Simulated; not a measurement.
Cell and atoms:

```yaml
crystal:
  lattice:
    - [6.54606, 0.00000, 0.00000]
    - [0.00000, 8.62350, 0.00000]
    - [0.00000, 0.00000, 4.61672]
  atoms:
    - { symbol: Y, position: [0.50000, 0.00000, 0.00000] }
    - { symbol: Y, position: [0.50000, 0.70353, 0.50000] }
    - { symbol: Y, position: [0.50000, 0.29647, 0.50000] }
    - { symbol: Ni, position: [0.00000, 0.00000, 0.00000] }
    - { symbol: Ni, position: [0.25000, 0.25000, 0.00000] }
    - { symbol: Ni, position: [0.25000, 0.75000, 0.00000] }
    - { symbol: Ni, position: [0.30171, 0.00000, 0.50000] }
    - { symbol: Ni, position: [0.69829, 0.00000, 0.50000] }
    - { symbol: Y, position: [0.00000, 0.50000, 0.00000] }
    - { symbol: Y, position: [0.00000, 0.20353, 0.50000] }
    - { symbol: Y, position: [0.00000, 0.79647, 0.50000] }
    - { symbol: Ni, position: [0.50000, 0.50000, 0.00000] }
    - { symbol: Ni, position: [0.75000, 0.75000, 0.00000] }
    - { symbol: Ni, position: [0.75000, 0.25000, 0.00000] }
    - { symbol: Ni, position: [0.80171, 0.50000, 0.50000] }
    - { symbol: Ni, position: [0.19829, 0.50000, 0.50000] }
```

What does this file describe?

Answer. Its composition is Y$_{3}$Ni$_{5}$. The structure has Cmmm (No. 65) symmetry and a base-centred orthorhombic lattice. The cell holds 16 atoms (6 Y, 10 Ni), Z = 2. Within bonding distance, the neighbour counts come to Y 8 to 10 (mean 9.3) and Ni 7 to 8 (mean 7.6).

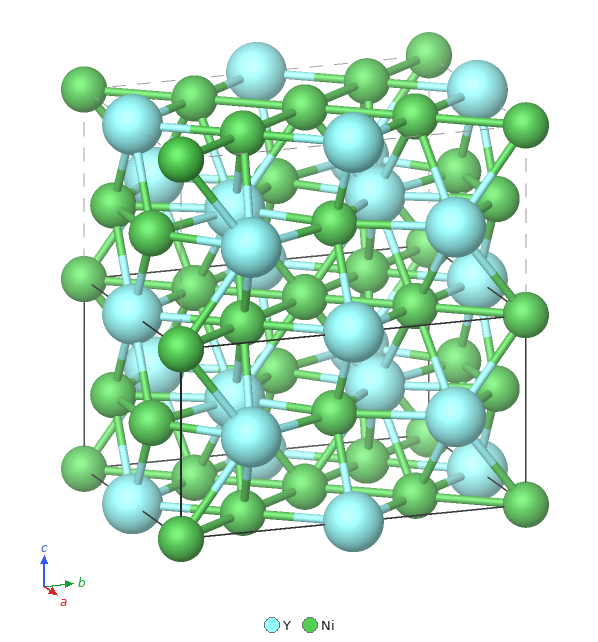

We look at a ball-and-stick model of the crystal slightly off an axis. A 1×1×2 array of cells is drawn; the conventional unit cell has the solid edges. Colours: yttrium teal, nickel green.

Provenance: a structure listed in the Materials Project, with elements exchanged, so it need not be a known form of the compound. A relaxation with DFT PBEsol, scalar-relativistic, plane waves, PAW gave the geometry drawn.

The PBEsol cell relaxation behind this (8 atoms in its input) took 2.3 min (wall time) on 2 threads of Arm Neoverse V2, with a peak memory of 0.95 GiB. Command: `dft run input.yaml --threads 2 --pin off --max-ram 5120MiB --backend cpu --events-out ev --progress --plain --runs-dir out`. The host was shared with other jobs. The program was a development build.
